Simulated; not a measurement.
## LuSe (Fm-3m): phonons along a line and the smearing

Aim: see how the phonons of LuSe (Fm-3m) along the first symmetry line respond to the electronic smearing.

Method: DFT PBEsol, scalar-relativistic, plane waves, PAW.

### 1. Set-up

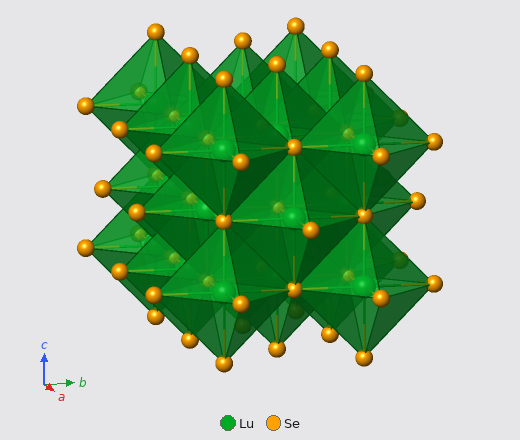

The starting structure, seen slightly off an axis (lutetium green, selenium orange). 2×1×1 cells are drawn. This picture shows the conventional cell, with its axes. Some periodic images of atoms are drawn too.

### 2. Relaxing cell and atoms

Lattice constant and positions set the bands and the force constants, so the cell is relaxed first.

input.yaml

```yaml
crystal:
  lattice:
    - [0.0, 2.788, 2.788]
    - [2.788, 0.0, 2.788]
    - [2.788, 2.788, 0.0]
  atoms:
    - { symbol: Lu, position: [0.0, 0.0, 0.0] }
    - { symbol: Se, position: [0.5, 0.5, 0.5] }
kpoints:
  mp_grid: { grid: [10, 10, 10] }
hamiltonian:
  xc: pbesol
scf:
  occupations: { method: gaussian, width: 0.1 }
output:
  forces: true
  stress: true
  eigenvalues: true
  write_density: true
  write_potential: true
  elf: true
  volumetric_format: npy
relax:
  adjacent_minimum: "off"
  f_tol: 0.005
  max_steps: 80
  cell: { stress_tol: 0.05 }
```

Run with:

```console
$ dft run input.yaml --threads 4 --pin off --max-ram 8192MiB --backend cpu --events-out ev --progress --plain --runs-dir out
```

Numbers of over 12 decimals in the logs are rounded to 6 here.

What it wrote:

```text
[the first part of the log is left out]
  E_xc         = -322.904425
  E_vxc        = -359.774479  (∫ρ·V_xc dr)
  E_paw        = -9122.886786  (= ΣΔE_a)
  E_vpaw       = 567.877277  (= ΣTr[D̂ρ^β])
  E_aug_tail   = -0.000568  (compensation charges beyond the density's cutoff)
  E_ewald      = -6368.884464
  E_core_change = 2.200618  (= ΣΔE_core)
  E_smearing   = -0.004355  (= −TS)
  E_closure    = -0.000000  (closes the sum)
  Σ components = -20038.928640   (vs F -20038.928640, Δ=0.00e0)
--- Forces (eV/Å), atoms counted from 1 ---
  atom   1  Lu     0.00000000    -0.00000000     0.00000000
  atom   2  Se    -0.00000000     0.00000000    -0.00000000
  max |Σ_I F_I| component: 1.83e-29 eV/Å
--- Stress (GPa, compression-positive) ---
       -0.034198       0.000000      -0.000000
        0.000000      -0.034198       0.000000
       -0.000000       0.000000      -0.034198
  P = ⅓ Tr σ = -0.0342 GPa (-0.342 kbar)
--- Band table (eV; the first three rows and the last of 47) ---
  k-point 0: bands = ["-40.9513", "-33.0788", "-33.0788", "-33.0649", "-33.0649", "-33.0649", "-11.6387", "-11.6387", "-11.6387", "0.3667", "10.1012", "10.1012", "10.1012", "10.2447", "10.2882", "10.2882", "10.2882", "13.3877", "13.3877", "13.3877", "16.0521", "16.0521", "16.0521", "16.6334", "16.9861"]
  k-point 1: bands = ["-40.9508", "-33.0788", "-33.0788", "-33.0649", "-33.0649", "-33.0649", "-11.6592", "-11.6401", "-11.6401", "0.4756", "10.0782", "10.1082", "10.1082", "10.2471", "10.2839", "10.2839", "10.2883", "12.5679", "13.0162", "13.0162", "16.1535", "16.2734", "16.2734", "17.4720", "17.5144"]
  k-point 2: bands = ["-40.9494", "-33.0789", "-33.0789", "-33.0648", "-33.0648", "-33.0648", "-11.7120", "-11.6436", "-11.6436", "0.7753", "9.9676", "10.1304", "10.1304", "10.2531", "10.2731", "10.2731", "10.2888", "11.2666", "12.3208", "12.3208", "16.2843", "16.8089", "16.8089", "18.7742", "18.7742"]
  k-point 46: bands = ["-40.9443", "-33.0788", "-33.0782", "-33.0648", "-33.0646", "-33.0643", "-11.7656", "-11.7361", "-11.7098", "1.4914", "10.0418", "10.1517", "10.1775", "10.2544", "10.2574", "10.2682", "10.2871", "10.5377", "10.8978", "11.0051", "16.3918", "18.0085", "18.2072", "19.8917", "20.1500"]
--- Relaxed structure (3 steps of the walk, 2 accepted, 1 SCFs on fresh bases) ---
  F+E_penalty+E_count = -20038.92864034 eV   max|allowed force component| = 1.134e-29 eV/Å   (the final SCF, on the basis selected at the relaxed cell)
  cell:  # Å, volume = 42.7798 Å³
    - [0, 2.775893, 2.775893]
    - [2.775893, 0, 2.775893]
    - [2.775893, 2.775893, 0]
  atoms:
    - { symbol: Lu, position: [0, 0, 0] }
    - { symbol: Se, position: [0.500000, 0.500000, 0.500000] }
```

Wall time 3.9 s (4 threads of Arm Neoverse V2, shared host); peak memory 0.4 GiB.

The steps of the relaxation:

```csv
step,energy less that of the first step (eV),largest force component (eV/Å),pressure (GPa),volume (Å³)
1,0.0000,0.0000,-1.21,43.34
2,0.0007,0.0000,1.55,42.08
3,-0.0024,0.0000,-0.03,42.78
4,-0.0022,0.0000,-0.03,42.78
```

The log counts 1 steps on a newly chosen plane-wave basis, not all of them marked here; energy and pressure can jump at such steps. Relaxation step 2 was tried and not accepted.

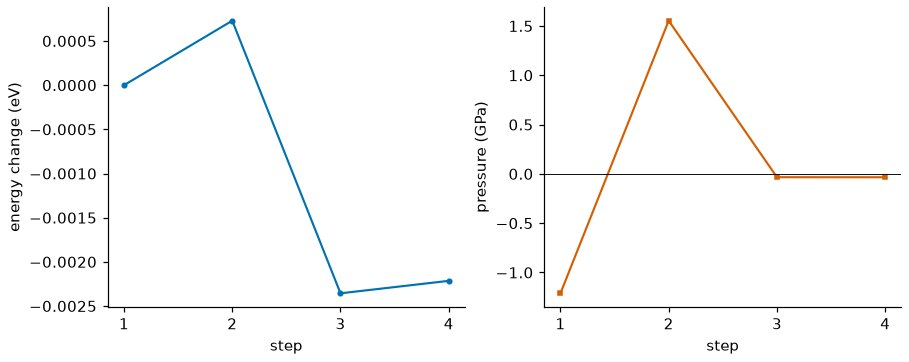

Energy and pressure along the relaxation.

```csv
"conventional cell, symmetrised",before,after,change
a (Å),5.576,5.552,-0.4 %
b (Å),5.576,5.552,-0.4 %
c (Å),5.576,5.552,-0.4 %
volume (Å³/atom),21.67,21.39,-1.3 %
```

The relaxed structure:

```
Lu Se
1.0
     0.00000    2.77589    2.77589
     2.77589    0.00000    2.77589
     2.77589    2.77589    0.00000
Lu Se
1 1
Direct
  0.00000 0.00000 0.00000
  0.50000 0.50000 0.50000
```

This step gave:

- pressure: -0.03420 GPa
- volume per atom: 21.39 Å³
- metallic on mesh: yes
- gap on the k-mesh: 0 eV

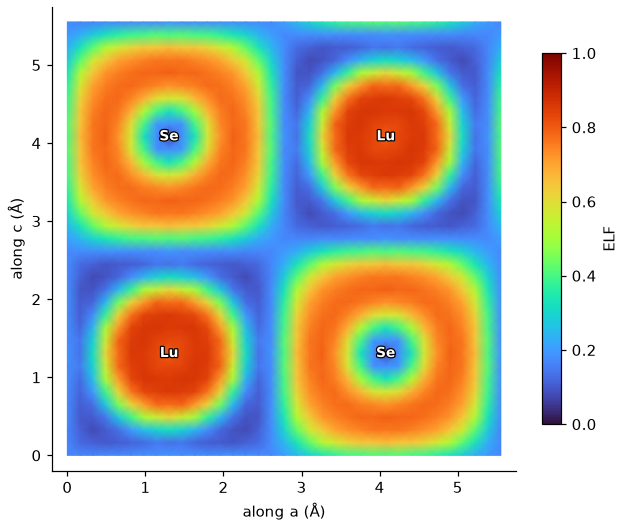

ELF in the ac plane of the conventional cell at fractional y = 0.000, with atoms of Lu and Se within 0.2 Å of it. It is the smooth field of the valence electrons, not physical close to the nuclei. The map starts off the cell's origin, so that atoms lie inside it.

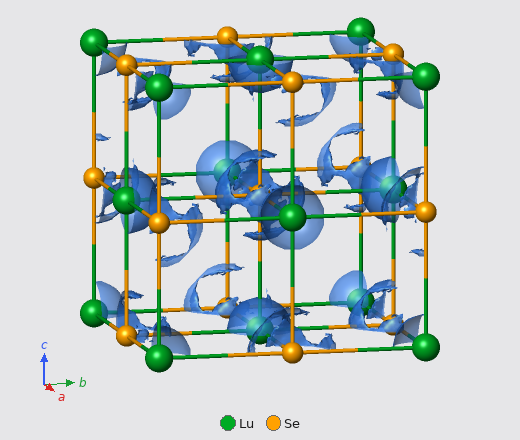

Surface of ELF = 0.78.

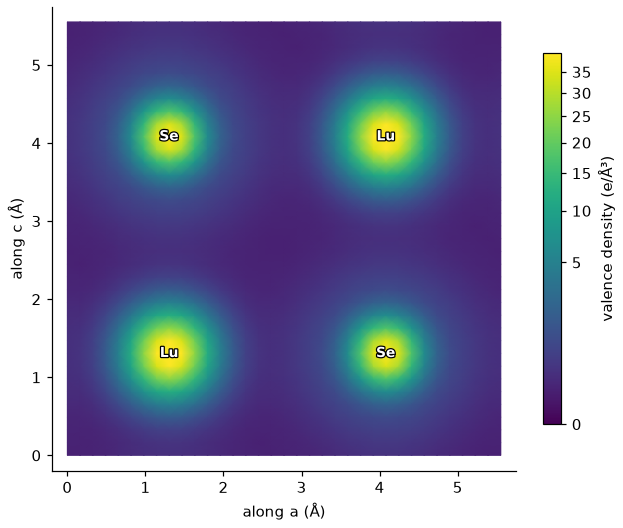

Valence density in the ac plane of the conventional cell at fractional y = 0.000, with atoms of Lu and Se within 0.2 Å of it. It is the smooth field of the valence electrons, not physical close to the nuclei. The map starts off the cell's origin, so that atoms lie inside it. The colour scale is stretched toward low values.

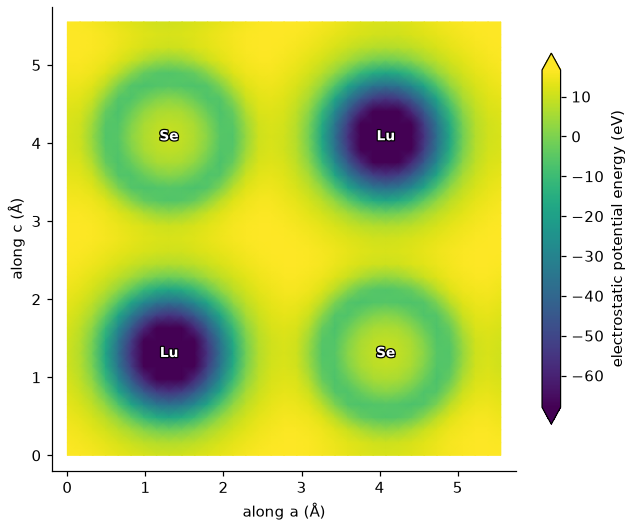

Electrostatic potential energy in the ac plane of the conventional cell at fractional y = 0.000, with atoms of Lu and Se within 0.2 Å of it. With pseudopotentials it is smooth inside the atoms' cores, unlike the true potential. The map starts off the cell's origin, so that atoms lie inside it.

The largest force is now zero by symmetry and the largest stress component 0.034 GPa, small enough for phonons.

### 3. Phonons along a line: Fermi–Dirac smearing of 0.1 eV

Each wavevector is solved by itself, so no interpolation smooths a dip of the branch.

input.yaml

```yaml
crystal:
  lattice:
    - [0.0, 2.7758933443, 2.7758933443]
    - [2.7758933443, 0.0, 2.7758933443]
    - [2.7758933443, 2.7758933443, 0.0]
  atoms:
    - { symbol: Lu, position: [0.0, 0.0, 0.0] }
    - { symbol: Se, position: [0.5, 0.5, 0.5] }
kpoints:
  mp_grid: { grid: [16, 16, 16] }
hamiltonian:
  xc: pbesol
scf:
  occupations: { method: fermi_dirac, width: 0.1 }
output:
  eigenvalues: true
phonons:
  method: dfpt
  qpoints:
    - [0, 0, 0]
    - [0.0625, 0.0, 0.0625]
    - [0.1875, 0.0, 0.1875]
    - [0.3125, 0.0, 0.3125]
    - [0.4375, 0.0, 0.4375]
```

What it wrote:

```text
[...]
Crystal: 2 atoms, lattice volume = 42.780 Å³
Basis set: ecut = 420 eV, 869 PW (Γ), exchange–correlation on 54×54×54 points (8 copies of the dense FFT grid, shifted against one another)
Bands: 25, of which v1, the nominal top of the filled ones, is band 21 counted from 1 (20 counted from 0)
Symmetry: 48 space group operations
k-points: 145 of 4096
[...]
SCF iter   1: F=—  HF=-20038.948531 eV  |F-HF|=—  |Δ(HF+E_count)|=         —  Δρ=2.39e-3  dr2=3.23e-3  ethr=1.77e-3  ⟨swp⟩=6.3  Hψ=38387  notcnv=0  defer=1
automatic band count: the SCF goes on with 29 bands, as 25 were too few: the levels above may hold too much charge
[...]
SCF iter   2: F=—  HF=-20038.944856 eV  |F-HF|=—  |Δ(HF+E_count)|=   3.67e-3  Δρ=1.41e-3  dr2=1.07e-3  ethr=7.88e-6  ⟨swp⟩=3.1  Hψ=10168  notcnv=0  defer=8
[...]
SCF iter  11: F=-20038.944683 eV  HF=-20038.944683 eV  |F-HF|=0.00e0  |Δ(HF+E_count)|=  3.64e-12  Δρ=5.38e-8  dr2=1.80e-12  ethr=1.00e-12  ⟨swp⟩=12.2  Hψ=27473  notcnv=0
SCF 1 converged in 11 iterations: F = -20038.944683 eV  dr2 = 1.80e-12
[...]
NSCF: frozen V_eff on 145 k-points
[...]
DFPT response loops at q = (0, 0, 0) (fractional): preconditioner auto → Kerker (q_TF=auto, 2.709 Å⁻¹) (partly filled bands, converged f_vac=0.000); β = 1.00, the filter's whole step (`scf.mixing.beta` (0.50) is not read by the response loops under this deck's `scf.mixing.preconditioner`; to damp them name `kerker` or `kerker_dos`, under which they read `scf.mixing.beta`, and type it under 1.00, their step now; both keys bind the ground state too); Broyden in place of MSR1
[...]
SCF converged after 11 iterations
Free energy (F): -20038.944683 eV
[...]
Internal energy: -20038.914275 eV  (E = F + TS)
E sigma→0 (E₀):  -20038.929479 eV
Entropy (-TS):   -0.030407 eV (-15.204 meV/atom)
Fermi energy:    16.300337 eV
[...]
--- Band table (eV; the first three rows and the last of 145) ---
  k-point 0: bands = [... 17 lower, 13.3903, 13.3903, 13.3903, 16.0512, 16.0512, 16.0512, 16.6343, 16.9851, ... 4 higher]
  k-point 1: bands = [... 17 lower, 13.0170, 13.2300, 13.2300, 16.1167, 16.1447, 16.1447, 16.9870, 17.2003, ... 4 higher]
  k-point 2: bands = [... 17 lower, 12.2398, 12.8526, 12.8526, 16.1750, 16.3808, 16.3808, 17.7817, 17.7817, ... 4 higher]
  k-point 144: bands = [... 17 lower, 10.7426, 10.7426, 10.7975, 17.3040, 17.3040, 18.0304, 19.9001, 20.1494, ... 4 higher]
--- Phonons (Γ-DFPT): 2 representative perturbations + reference (Σ response iterations 6) ---
  ASR residual: 5.140e-4 → 0.000e0 eV/Å²; symmetrization residual: 2.560e-6 eV/Å²
  ASR residual per site (eV/Å²): 5.14e-4 4.59e-5
  Γ frequencies (cm⁻¹): 0.00 0.00 0.00 191.01 191.01 191.01
  non-analytic LO–TO correction: not included (Born effective charges unavailable; polar crystals: no LO–TO splitting at Γ)
--- Phonons (arbitrary-q DFPT): 5 explicit q-points ---
  q = [0, 0, 0] (of the zone-centre solve; hermiticity 7.01e-7, symmetrization 2.79e-12): -0.00 -0.00 0.00 191.01 191.01 191.01
  q = [0.0625, 0, 0.0625] (4 solved perturbations in 3616 linear systems a pass and spin channel, the states on 1160 of 4096 k-point pairs; hermiticity 6.96e-7, symmetrization 7.38e-12): 7.96 7.96 35.69 190.09 191.04 191.04
[...]
sum rule: each row above includes the acoustic sum rule's correction from the zone centre's row sums; it moved no ω² by more than (0.89 cm⁻¹)²
```

It took 7.5 min on 4 threads; peak memory 3.4 GiB.

Reading the cycles: dr2 is the Hartree energy of the density residual (eV), the measure of convergence; HF is the Harris–Foulkes estimate of the energy, which meets the free energy F at convergence.

Each wavevector solved by linear response. The frequency by |q| along the line:

```csv
|q| along the line (Å⁻¹),mode 1 (cm⁻¹),mode 2 (cm⁻¹),mode 3 (cm⁻¹),mode 4 (cm⁻¹),mode 5 (cm⁻¹),mode 6 (cm⁻¹)
0.000,0,0,0,191,191,191
0.141,7.96,7.96,35.7,190,191,191
0.424,28.3,28.3,84.5,182,191,191
0.707,42.5,42.5,68.3,187,190,190
0.990,33.0,44.1,44.1,191,191,196
```

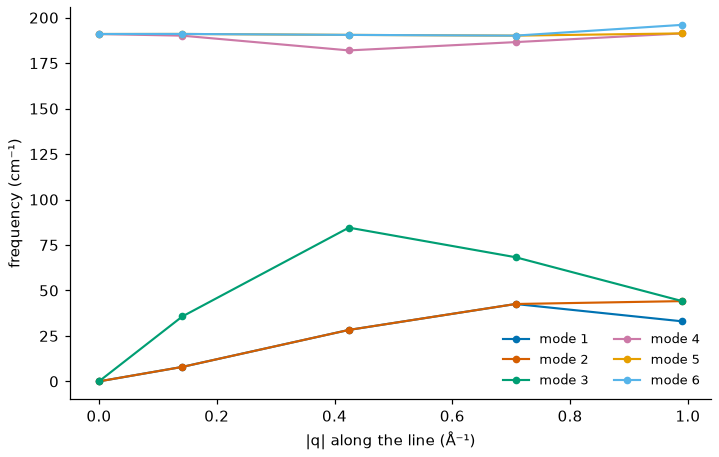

Frequency against |q| along the line.

### 4. Wavevectors along a line: Fermi–Dirac smearing of 0.25 eV

The smearing blurs the Fermi surface that screens the phonons; a Fermi–Dirac width is an electronic temperature.

Changes to input.yaml since step 3:

```diff
@@ -13,3 +13,3 @@
 scf:
-  occupations: { method: fermi_dirac, width: 0.1 }
+  occupations: { method: fermi_dirac, width: 0.25 }
 output:
```

Wider smearing eases the sum over k-points of a metal but moves the result away from its zero-temperature value.

What it wrote:

```text
band count auto-derived: 26 (N_el = 41.0; filled up to band 21; 25 by the electrons, moments and atoms)
[...]
Crystal: 2 atoms, lattice volume = 42.780 Å³
Basis set: ecut = 420 eV, 869 PW (Γ), exchange–correlation on 54×54×54 points (8 copies of the dense FFT grid, shifted against one another)
Bands: 26, of which v1, the nominal top of the filled ones, is band 21 counted from 1 (20 counted from 0)
Symmetry: 48 space group operations
k-points: 145 of 4096
[...]
SCF iter   1: F=—  HF=-20039.025479 eV  |F-HF|=—  |Δ(HF+E_count)|=         —  Δρ=2.40e-3  dr2=3.33e-3  ethr=1.77e-3  ⟨swp⟩=6.4  Hψ=40367  notcnv=0
[...]
SCF iter  11: F=-20039.021634 eV  HF=-20039.021634 eV  |F-HF|=3.64e-12  |Δ(HF+E_count)|=  3.64e-12  Δρ=3.73e-8  dr2=7.44e-13  ethr=1.00e-12  ⟨swp⟩=7.1  Hψ=22856  notcnv=0
SCF 1 converged in 11 iterations: F = -20039.021634 eV  dr2 = 7.44e-13
[...]
WARN: eigensolver did not converge in 2 slots of this pass, the one above among them; of largest residual over every band (k=57): 1 band(s) unlocked (lowest unlocked band 30, counted from 0; max residual 2.05e-4 eV among the unlocked bands, 2.05e-4 eV over every band); of lowest unlocked band (k=57): band 30
[...]
SCF converged after 11 iterations
Free energy (F): -20039.021634 eV
[...]
Internal energy: -20038.841162 eV  (E = F + TS)
E sigma→0 (E₀):  -20038.931398 eV
Entropy (-TS):   -0.180471 eV (-90.236 meV/atom)
Fermi energy:    16.259850 eV
[...]
--- Band table (eV; the first three rows and the last of 145) ---
  k-point 0: bands = [... 17 lower, 13.3912, 13.3912, 13.3912, 16.0531, 16.0531, 16.0531, 16.6347, 16.9878, ... 6 higher]
  k-point 1: bands = [... 17 lower, 13.0179, 13.2309, 13.2309, 16.1184, 16.1465, 16.1465, 16.9874, 17.2030, ... 6 higher]
  k-point 2: bands = [... 17 lower, 12.2410, 12.8536, 12.8536, 16.1765, 16.3827, 16.3827, 17.7842, 17.7842, ... 6 higher]
  k-point 144: bands = [... 17 lower, 10.7439, 10.7439, 10.8004, 17.3056, 17.3056, 18.0326, 19.9036, 20.1533, ... 6 higher]
[...]
ASR residual: 9.434e-4 → 0.000e0 eV/Å²; symmetrization residual: 3.404e-6 eV/Å²
  ASR residual per site (eV/Å²): 9.43e-4 3.79e-5
  Γ frequencies (cm⁻¹): 0.00 0.00 0.00 187.96 187.96 187.96
[...]
--- Phonons (arbitrary-q DFPT): 5 explicit q-points ---
[...]
```

Run time: 8.3 min. Hardware: 4 threads; peak memory 3.5 GiB.

Each wavevector solved by linear response. The frequency by |q| along the line:

```csv
|q| along the line (Å⁻¹),mode 1 (cm⁻¹),mode 2 (cm⁻¹),mode 3 (cm⁻¹),mode 4 (cm⁻¹),mode 5 (cm⁻¹),mode 6 (cm⁻¹)
0.000,0,0,0,188,188,188
0.141,8.72,8.72,35.5,187,188,188
0.424,28.2,28.2,84.8,180,188,188
0.707,40.7,40.7,69.5,185,188,188
0.990,24.6,41.4,41.4,189,189,195
```

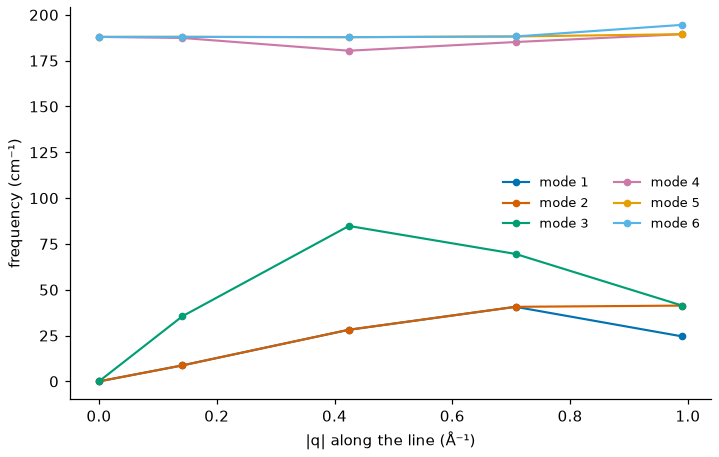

Frequency against |q| along the line.

Against step 3 (now smearing width 0.25 eV), the free energy moves by -38.5 meV an atom.

(Continued in part 2 of 2.)

[Logs are printed without paths, hosts, clocks, repeated set-up lines and the standing remarks that a program may print on its own settings, such as how far it seeks lower states.]

[Hosts, paths, dates, database ids (printed as entryN), source tags and the programs' standing remarks are cut or masked in the printed files.]
